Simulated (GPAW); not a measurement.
# GaN: plasmons and their dispersion

Aim: the loss function of GaN against energy and momentum transfer, as electron energy-loss or inelastic X-ray scattering sees it.

Method: DFT, PBE, plane-wave PAW (GPAW data sets), scalar-relativistic, RPA, finite momentum transfer, in GPAW 26.7.0.

**1. The starting structure**

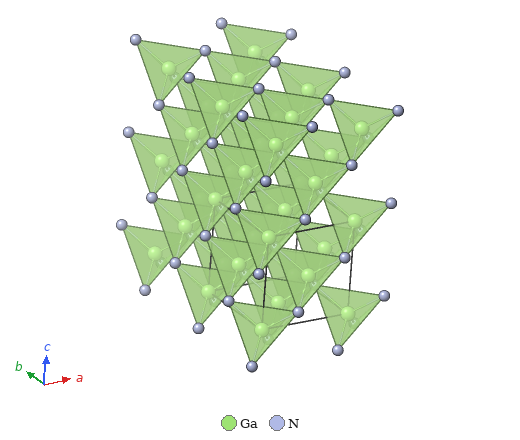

Start, viewed slightly off an axis; gallium green, nitrogen light blue. 1×2×2 cells are drawn. This picture shows the conventional cell, with its axes. Some periodic images of atoms are drawn too.

Structure file:

```xyz
2
Lattice="0.0000 2.2535 2.2535 2.2535 0.0000 2.2535 2.2535 2.2535 0.0000" Properties=species:S:1:pos:R:3 pbc="T T T"
Ga    0.0000    0.0000    0.0000
N     1.1268    1.1268    1.1268
```

**2. Loss at finite momentum**

At finite momentum transfer the loss function −Im 1/ε shows plasmons and single-particle transitions.

Contents of eels.py:

```python
import numpy as np
from gpaw.response.df import DielectricFunction

df = DielectricFunction('full.gpw', frequencies={'type': 'nonlinear', 'domega0': 0.03, 'omega2': 8},
                        ecut=50,
                        eta=0.15,
                        nbands=18,
                        txt='df.txt')
for i, q_c in enumerate([[0.0769230769, 0.0000000000, 0.0000000000], [0.1538461538, 0.0000000000, 0.0000000000], [0.2307692308, 0.0000000000, 0.0000000000], [0.3076923077, 0.0000000000, 0.0000000000], [0.3846153846, 0.0000000000, 0.0000000000]]):
    df.get_eels_spectrum(xc='RPA', q_c=np.array(q_c), filename=f'eels_{i}.csv')
```

Command:

```console
OMP_NUM_THREADS=1 python eels.py
```

Numbers of over 12 decimals in the logs are rounded to 6 here.

Output:

```text
Using integrator: PointIntegrator
NonLinearFrequencyDescriptor(from 0.000 to 49.084 eV, 463 points)
Nonperiodic BCs:  [False False False]
Using integrator: PointIntegrator
NonLinearFrequencyDescriptor(from 0.000 to 49.084 eV, 463 points)
Nonperiodic BCs:  [False False False]

Calculating chi0 body with:
    Ground state adapter containing:
    Number of spins: 1
    Number of kpoints: 2197
    Number of irreducible kpoints: 84
    Number of completely occupied states: 4
    Number of partially occupied states: 4

    Linear response parametrization:
    q_c: [0.0769230769, 0.0, 0.0]
    Number of frequency points: 463
    Planewave cutoff: 50.0
    Number of bands: 18
    Number of planewaves: 15
    Broadening (eta): 0.15

Integrating chi0 body.

Symmetries of q_c:
    Direct symmetries (Uq -> q): 6
    Indirect symmetries (TUq -> q): 0
In total 6 allowed symmetries.

455 groups of equivalent kpoints. 79.289941% reduction.

Integral kind: spectral function
```

The job ended after 26 s (1 thread of Intel Xeon at 2.60GHz (Ice Lake), shared host; peak memory 0.2 GiB).

Read-outs, printed or worked out from the files:

* centre of weight of the strongest loss peak in the window: 21.33 eV

The loss function −Im 1/ε(q,E) has structure finer than the step of the table below, so its rows give means over 2 eV, whole bins alone (the curve runs from 0 to 28.2 eV). Peaks (eV: height): q = 0.19 Å⁻¹ 21.5: 2.94; q = 0.37 Å⁻¹ 22.0: 2.72; q = 0.56 Å⁻¹ 22.2: 2.26; q = 0.74 Å⁻¹ 22.3: 1.84, 25.3: 1.82; q = 0.93 Å⁻¹ 22.4: 1.64, 25.4: 1.50.

The momentum lies along (-0.58, 0.58, 0.58); shown as far as the bands summed reach, 28 eV. The loss function −Im 1/ε(q,E) by energy loss; means over each step:

```
energy loss (eV)  q = 0.19 Å⁻¹  q = 0.37 Å⁻¹  q = 0.56 Å⁻¹  q = 0.74 Å⁻¹  q = 0.93 Å⁻¹
               2        0.0138       0.00490       0.00229       0.00154       0.00120
               4        0.0443        0.0377        0.0207       0.00834       0.00476
               6        0.0737        0.0696        0.0588        0.0439        0.0244
               8         0.167         0.139         0.106        0.0860        0.0678
              10         0.204         0.205         0.191         0.168         0.141
              12         0.200         0.209         0.214         0.218         0.219
              14         0.297         0.299         0.302         0.287         0.262
              16         0.584         0.610         0.631         0.633         0.615
              18          1.10          1.04         0.959         0.857         0.752
              20          2.33          2.02          1.64          1.30          1.01
              22          2.55          2.34          2.00          1.62          1.33
              24          1.65          1.75          1.73          1.53          1.23
              26          1.03          1.09          1.24          1.36          1.30
```

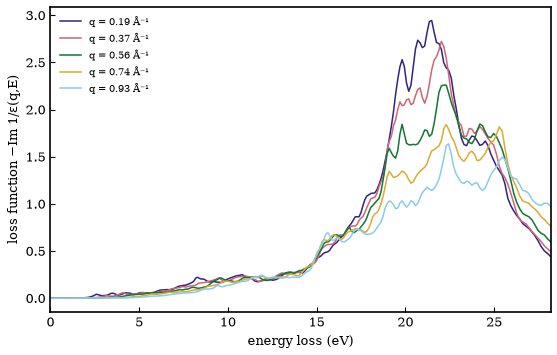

Loss function −Im 1/ε(q,E) against energy loss.

**3. What came out**

```json
{
 "centre of weight of the strongest loss peak in the window (loss at finite momentum, q = 0.19 per Å)": "21.3 eV"
}
```

**Reading.** At q = 0.19 Å⁻¹ the loss function has distinct maxima near 19.8 eV and 21.4 eV. Loss at finite momentum: the centre of weight of the main loss peak, taken over the points above half height, moves from 21.3 eV at q = 0.19 Å⁻¹ to 22.9 eV at 0.74 Å⁻¹. Heights and fine structure depend on the k-mesh and the broadening typed. The window ends at 28 eV, and stronger loss can lie above it. Excitons are missing, and the PBE gap sets the onset of loss too low as a rule.

[Machine, clock and banner lines and Python warnings are left out of the logs.]

[Logs are printed without paths, hosts, clocks, repeated set-up lines and the standing remarks that a program may print on its own settings, such as how far it seeks lower states.]

[Hosts, paths, dates, database ids (printed as entryN), source tags and the programs' standing remarks are cut or masked in the printed files.]
